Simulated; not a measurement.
## Single-point calculation of ZrS₂

ZrS₂ (12 atoms in the cell), computed with DFT, PBEsol, plane waves, PAW, no spin polarisation.

The structure derives from a Materials Project entry. Figures and captions count atoms from 1; the log counts them from 0 in places.

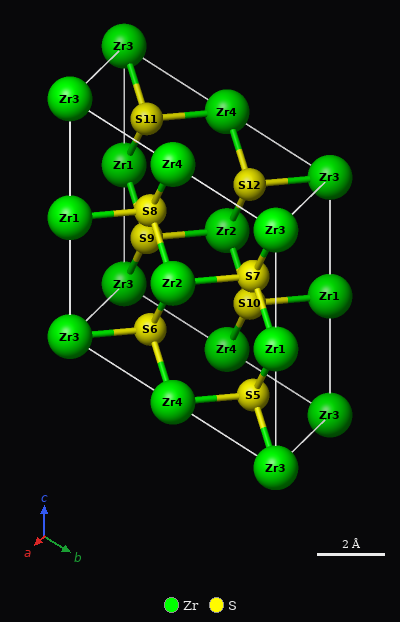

The input geometry (ball-and-stick view of the cell of the calculation, seen slightly off an axis; atoms are numbered from 1 in the order of the input). An atom can appear more than once, as a periodic image. Near neighbours in the periodic cell (some may lie outside the picture): Zr has 6 S at 2.57 Å; S has 3 Zr at 2.57 Å.

## Key numbers

```tsv
quantity	value
outcome	converged
space group (tolerance 0.01 Å)	P-3m1 (164)
electrons treated	96
free energy	−23612.4335 eV
Fermi energy	5.490 eV
gap on the k-point mesh	1.06 eV
pressure	−2.50 GPa
largest force (length of the vector)	0.253 eV/Å
hardware	2 threads of Arm Neoverse V2, 24 GiB of memory available, shared host
wall time	13 s (CPU time 26 s)
peak memory	0.78 GiB
```

## Notes

Settings chosen away from the usual ones: scf.lower_state_search set to off; hamiltonian.xc set to pbesol (from pbe); scf.convergence.dr2_threshold set to 1e-08; basis.ecutwfc removed. The program warns: the SCF threshold is looser than advised for the printed stress.

## Input
```yaml
crystal:
  lattice:
    - [0.0, 0.0, 6.7579074949]
    - [-3.6852084688, 6.3829683046, 0.0]
    - [-3.6852084689, -6.3829683046, 0.0]
  atoms:
    - { symbol: Zr, position: [0.0, 0.0, 0.5] }
    - { symbol: Zr, position: [0.0, 0.5, 0.5] }
    - { symbol: Zr, position: [0.0, 0.0, 0.0] }
    - { symbol: Zr, position: [0.0, 0.5, 0.0] }
    - { symbol: S, position: [0.7856835865, 0.8333333333, 0.1666666667] }
    - { symbol: S, position: [0.7856835865, 0.3333333333, 0.1666666667] }
    - { symbol: S, position: [0.7856835865, 0.8333333333, 0.6666666667] }
    - { symbol: S, position: [0.7856835865, 0.3333333333, 0.6666666667] }
    - { symbol: S, position: [0.2143164135, 0.1666666667, 0.3333333333] }
    - { symbol: S, position: [0.2143164135, 0.6666666667, 0.3333333333] }
    - { symbol: S, position: [0.2143164135, 0.1666666667, 0.8333333333] }
    - { symbol: S, position: [0.2143164135, 0.6666666667, 0.8333333333] }
kpoints:
  mp_grid: { grid: [4, 6, 6] }
hamiltonian:
  xc: pbesol
scf:
  occupations: { method: gaussian, width: 0.02 }
  lower_state_search: "off"
  convergence: { dr2_threshold: 1.0e-08 }
output:
  forces: true
  eigenvalues: true
  stress: true
```

Command:
```bash
dft run input.yaml --threads 2 --pin off --max-ram 5120MiB --backend cpu --events-out ev --progress --plain --runs-dir out
```

## Log
```
Warning: output.stress: scf.convergence.dr2_threshold = 1e-8 eV is looser than the 1.2e-9 eV advised for a printed stress (1e-10 eV for each atom of the cell: 12). What an SCF threshold leaves in a stress goes as its square root, and in the free energy as the threshold itself, and one threshold admits the most on a small cell: of the crystals measured, under no hybrid functional and no lock of the moments, on runs that ended without the residual-converged pass, on stresses that held no estimate of that error, the worst erred by over 100 MPa in a component at 1e-7 eV an atom and by under 5 at 1e-10. Set scf.convergence.dr2_threshold to 1.2e-9 eV or tighter. The threshold is an SCF's pass mark: one that does not reach it within its budget of iterations ends unconverged, or closes short of it on a stop that the run arms, and scf.convergence.dr2_threshold's page says what that costs each kind of run
Engine: dft, aarch64-unknown-linux-gnu
Pseudopotentials: kind: paw
Pseudopotential: Zr, paw, valence charge 12, recommended cutoff 420 eV (normal), Zr.paw
Pseudopotential: S, paw, valence charge 6, recommended cutoff 420 eV (normal), S.paw
Functional definition: PBEsol
  exchange = pbesol_x
  correlation = pbesol_c
Crystal: 12 atoms, lattice volume = 317.927 Å³
Basis set: ecut = 420 eV, 6227 PW (Γ), exchange–correlation on 96×100×100 points (8 copies of the dense FFT grid, shifted against one another)
Bands: 60, of which v1, the nominal top of the filled ones, is band 48 counted from 1 (47 counted from 0)
Symmetry: 48 space group operations
Space group: P-3m1 (ITA 164), of the structure as read, at distance tolerance 6.8e-5 Å
k-points: 24 of 144
Non-local potential: Zr, projectors of the file, l = 0: 3, l = 1: 2, l = 2: 2, l = 3: 2
Non-local potential: S, projectors of the file, l = 0: 2, l = 1: 2, l = 2: 2
PAW form: soft (Blöchl's): semilocal exchange-correlation on the pseudo side does not see the compensation charge
PAW frozen core: Zr, regenerated for the run's functional, and the local potential with it (the file was generated under x = pbe(κ = 0.804, μ = 0.2195149727645171), c = pbe(β = 0.06672455060314922))
PAW frozen core: S, regenerated for the run's functional, and the local potential with it (the file was generated under x = pbe(κ = 0.804, μ = 0.2195149727645171), c = pbe(β = 0.06672455060314922))
PAW one-centre angular grid: Zr, 590 points (default); XC on 64 Gauss nodes
PAW one-centre angular grid: S, 110 points (default); XC on 64 Gauss nodes
Initial density: superposition of atomic densities (neutral atoms: chi_scale 0, normalization atom), corrected by the library's trained network
Initial wavefunctions: pseudopotential atomic-orbital guess
Functional: x = pbesol(κ = 0.804, μ = 0.12345679012345678), c = pbesol(β = 0.046)
SCF iter   1: F=—  HF=-23612.457026 eV  |F-HF|=—  |Δ(HF+E_count)|=         —  Δρ=4.59e-3  dr2=1.26e-1  ethr=1.77e-3  ⟨swp⟩=6.3  Hψ=5598  notcnv=0  defer=1
preconditioner: auto → Resta (q_TF=auto, 2.235 Å⁻¹)  ε∞=6.6  [insulator: Δε(μ)=0.984 eV  Ē_g=7.036 eV  σ=0.020 eV  W_gap=1.00  n_scr=70 (ndim 8)  ℏωp=16.7 eV  f_vac=0.148  D(μ)=0.00/eV (n_scr^D=0)  ε∞_Penn≈6.6]
SCF iter   2: F=—  HF=-23612.432893 eV  |F-HF|=—  |Δ(HF+E_count)|=   2.41e-2  Δρ=1.55e-3  dr2=7.62e-3  ethr=1.31e-4  ⟨swp⟩=2.0  Hψ=2343  notcnv=0  defer=155
SCF iter   3: F=—  HF=-23612.432890 eV  |F-HF|=—  |Δ(HF+E_count)|=   2.46e-6  Δρ=7.64e-4  dr2=1.94e-3  ethr=7.94e-6  ⟨swp⟩=2.1  Hψ=2234  notcnv=0  defer=83
automatic band count: iteration 3 solves 57 bands in place of 60: the levels show a gap, and the empty bands left out lie too high to hold charge; the band table lists the bands solved (type scf.n_extra_bands for more)
SCF iter   4: F=—  HF=-23612.433363 eV  |F-HF|=—  |Δ(HF+E_count)|=   4.72e-4  Δρ=1.12e-4  dr2=5.94e-5  ethr=2.02e-6  ⟨swp⟩=2.3  Hψ=2172  notcnv=0  defer=83
SCF iter   5: F=—  HF=-23612.433418 eV  |F-HF|=—  |Δ(HF+E_count)|=   5.57e-5  Δρ=3.57e-5  dr2=1.01e-5  ethr=6.18e-8  ⟨swp⟩=2.0  Hψ=2053  notcnv=0  defer=83
SCF iter   6: F=—  HF=-23612.433430 eV  |F-HF|=—  |Δ(HF+E_count)|=   1.15e-5  Δρ=8.61e-6  dr2=6.11e-7  ethr=1.05e-8  ⟨swp⟩=2.0  Hψ=1999  notcnv=0  defer=83
SCF iter   7: F=—  HF=-23612.433465 eV  |F-HF|=—  |Δ(HF+E_count)|=   3.56e-5  Δρ=2.77e-6  dr2=4.31e-8  ethr=6.36e-10  ⟨swp⟩=2.1  Hψ=2031  notcnv=0  defer=83
SCF iter   8: F=-23612.433465 eV  HF=-23612.433465 eV  |F-HF|=2.10e-9  |Δ(HF+E_count)|=   4.48e-8  Δρ=6.62e-7  dr2=1.89e-9  ethr=1.04e-11  ⟨swp⟩=10.2  Hψ=5831  notcnv=0
SCF 1 converged in 8 iterations: F = -23612.433465 eV  dr2 = 1.89e-9
  greatest PAW one-centre occupation: 0.996 electrons in one spin orbital (limit 2), on the Zr atom at site 3 (counted from 0), in its partial waves of l = 0
SCF converged after 8 iterations
Free energy (F): -23612.433465 eV
Harris-Foulkes:  -23612.433465 eV  (|F-HF|=2.10e-9)
Internal energy: -23612.433465 eV  (E = F + TS)
E sigma→0 (E₀):  -23612.433465 eV
Fermi energy:    5.489686 eV
--- Per-component energies (eV) ---
  E_band       = -845.774923
  E_kinetic    = 2178.367100
  E_local      = -6844.786901  (includes V_loc(G=0)·N_el)
  E_nonlocal   = 546.130521
  E_hartree    = 2547.883300
  E_xc         = -1410.519879
  E_vxc        = -1459.392980  (∫ρ·V_xc dr)
  E_paw        = -16270.483301  (= ΣΔE_a)
  E_vpaw       = -361.860748  (= ΣTr[D̂ρ^β])
  E_aug_tail   = 0.000104  (compensation charges beyond the density's cutoff)
  E_ewald      = -4360.182886
  E_core_change = 1.158476  (= ΣΔE_core)
  E_smearing   = -0.000000  (= −TS)
  E_closure    = 0.000000  (closes the sum)
  Σ components = -23612.433465   (vs F -23612.433465, Δ=0.00e0)
--- Forces (eV/Å), atoms counted from 1 ---
  atom   1  Zr    -0.00000000     0.00000000     0.00000000
  atom   2  Zr     0.00000000    -0.00000000     0.00000000
  atom   3  Zr    -0.00000000    -0.00000000     0.00000000
  atom   4  Zr     0.00000000     0.00000000     0.00000000
  atom   5  S      0.00000000    -0.00000000     0.25344000
  atom   6  S      0.00000000    -0.00000000     0.25344000
  atom   7  S      0.00000000    -0.00000000     0.25344000
  atom   8  S      0.00000000    -0.00000000     0.25344000
  atom   9  S     -0.00000000     0.00000000    -0.25344000
  atom  10  S     -0.00000000     0.00000000    -0.25344000
  atom  11  S     -0.00000000     0.00000000    -0.25344000
  atom  12  S     -0.00000000     0.00000000    -0.25344000
  max |Σ_I F_I| component: 1.85e-17 eV/Å
--- Stress (GPa, compression-positive) ---
       -2.848669       0.000000      -0.000000
        0.000000      -2.848669       0.000000
       -0.000000       0.000000      -1.804306
  P = ⅓ Tr σ = -2.5005 GPa (-25.005 kbar)
--- Band table (eV; the first three rows and the last of 24) ---
  k-point 0: bands = ["-43.8291", "-43.8110", "-43.8110", "-43.8110", "-22.0218", "-22.0218", "-22.0218", "-21.9165", "-21.8602", "-21.8602", "-21.8602", "-21.8240", "-21.8240", "-21.8240", "-21.7688", "-21.7688", "-7.4280", "-6.5540", "-6.5540", "-6.5540", "-6.2044", "-6.0632", "-6.0632", "-6.0632", "0.7350", "0.7350", "0.7350", "1.0636", "2.3075", "2.3075", "2.3075", "2.3288", "2.3288", "2.5828", "2.5828", "2.5828", "2.7287", "2.7287", "2.7287", "3.6473", "3.6473", "3.6473", "3.9871", "3.9871", "3.9871", "4.5449", "4.9583", "4.9583", "6.1333", "6.1333", "6.1333", "6.5843", "6.5843", "7.3996", "8.2750", "8.2750", "8.2750"]
  k-point 1: bands = ["-43.8279", "-43.8122", "-43.8110", "-43.8110", "-22.0122", "-22.0122", "-22.0054", "-21.9128", "-21.8639", "-21.8603", "-21.8603", "-21.8339", "-21.8339", "-21.8203", "-21.7862", "-21.7725", "-7.3575", "-6.5614", "-6.5230", "-6.5230", "-6.2171", "-6.1389", "-6.0983", "-6.0983", "0.8587", "0.8587", "0.9198", "1.1542", "2.1246", "2.1246", "2.1607", "2.2118", "2.3725", "2.6017", "2.6745", "2.6745", "2.7219", "2.7901", "2.7901", "3.6575", "3.6575", "3.7224", "3.7224", "3.7741", "3.9721", "4.4783", "4.6620", "4.7522", "6.1758", "6.3839", "6.3839", "6.6622", "6.8321", "7.4872", "8.2086", "8.2135", "8.2135"]
  k-point 2: bands = ["-43.8246", "-43.8155", "-43.8110", "-43.8110", "-21.9887", "-21.9887", "-21.9603", "-21.9028", "-21.8741", "-21.8630", "-21.8630", "-21.8557", "-21.8557", "-21.8333", "-21.8103", "-21.7827", "-7.1611", "-6.6458", "-6.4372", "-6.4372", "-6.2661", "-6.2503", "-6.1921", "-6.1921", "1.1831", "1.1831", "1.3680", "1.4042", "1.9149", "1.9149", "1.9971", "2.0627", "2.4507", "2.4812", "2.6267", "2.6714", "2.6714", "2.8594", "2.8594", "3.1465", "3.1465", "3.5485", "3.8268", "3.8268", "3.9723", "4.1931", "4.3813", "4.7860", "6.2882", "6.6157", "6.8592", "6.8592", "7.3092", "7.7342", "7.9985", "7.9985", "8.0286"]
  k-point 23: bands = ["-43.8178", "-43.8178", "-43.8178", "-43.8087", "-21.9427", "-21.9427", "-21.9161", "-21.9161", "-21.9161", "-21.8823", "-21.8823", "-21.8823", "-21.8539", "-21.8156", "-21.8156", "-21.8156", "-6.6981", "-6.6981", "-6.6981", "-6.3550", "-6.3550", "-6.3550", "-6.2429", "-6.2429", "1.6466", "1.6466", "1.6466", "1.7121", "1.7121", "1.8984", "1.9357", "1.9357", "1.9357", "2.4255", "2.4255", "2.4255", "3.0637", "3.0637", "3.0637", "3.2145", "3.2145", "3.3396", "3.4314", "3.4314", "3.4314", "4.4244", "4.4244", "4.4244", "7.0518", "7.0518", "7.0518", "7.2090", "7.2090", "7.2090", "7.2914", "8.0033", "8.0033"]
```

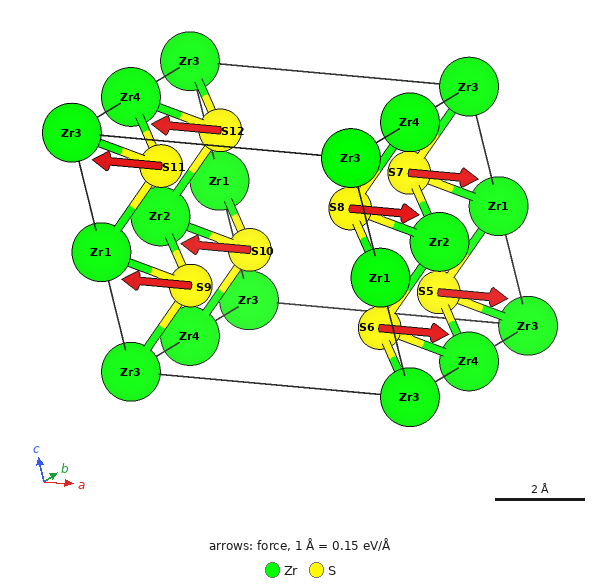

Forces on the atoms as red arrows (ball-and-stick view of the cell of the calculation, seen slightly off an axis; atoms are numbered from 1 in the order of the input). The largest act on all 8 S atoms (0.25 eV/Å). The geometry is not a stationary point of this energy.

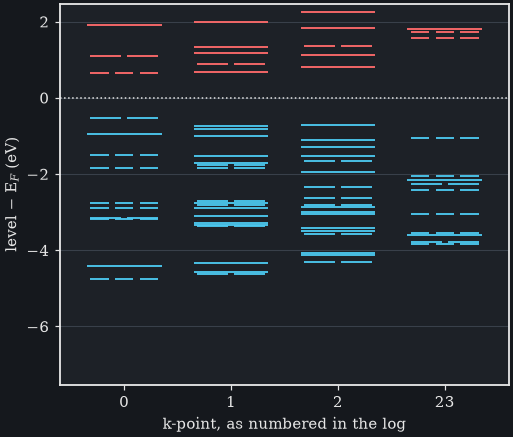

Kohn–Sham levels near the Fermi level (dotted) at the few k-points that the log prints; levels within 0.02 eV of each other stand side by side. Among these points the highest filled and lowest empty levels are 1.17 eV apart; the gap on the full mesh, 1.06 eV, has an edge at a point that isn't printed.
